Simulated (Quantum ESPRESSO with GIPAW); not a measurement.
# CO₂: ¹³C shift tensor and powder pattern

CO₂ in the orthorhombic space group Pna2₁. Shieldings were computed by the GIPAW method with PBEsol in Quantum ESPRESSO, after the atoms had been relaxed in the given cell. A straight line, fitted to 6 measured shifts of other solids with a scatter of 0.8 ppm, turns shielding into shift; the zero is tetramethylsilane. The plot shows what the C site would give in a powder that doesn't spin, from the shielding tensor alone; couplings to other nuclei are left out, and 8.8 ppm of broadening is added.

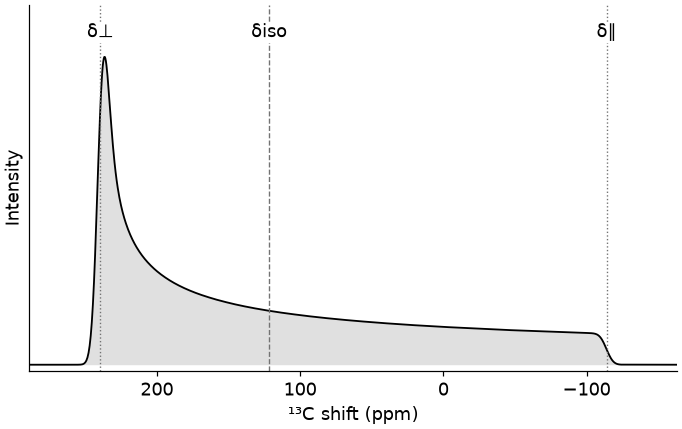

Each C atom has two O at 1.17 Å. Two of the three principal shifts coincide, so the pattern has one high edge at δ⊥ = 239.4 ppm, where the field lies across the unique axis, and runs out at δ∥ = −113.9 ppm, where it lies along it. Far more crystallites have the axis across the field than along it, which is why the edge at δ⊥ is the high one. The span is 353.6 ppm. Fast spinning at the magic angle would gather all this into one line at the mean, 121.7 ppm. CO₂ is solid only when cold or compressed.

Wall times in the study that this comes from, which may hold more runs than are used here (PBEsol, CO2, 12 atoms, k-mesh 2×4×3, cutoff 55 Ry), all on 4 MPI ranks of AMD EPYC 9R45 (Zen 5), shared host:

| program | run | wall time |
| --- | --- | --- |
| Quantum ESPRESSO's pw.x | SCF | 66 s |
| Quantum ESPRESSO's gipaw.x | NMR shieldings | 5.3 min |

Each time is that of one step. Some steps read the files of earlier runs, which need not all be listed here.

[This study's Quantum ESPRESSO runs used a patched development version (8.0dev).]
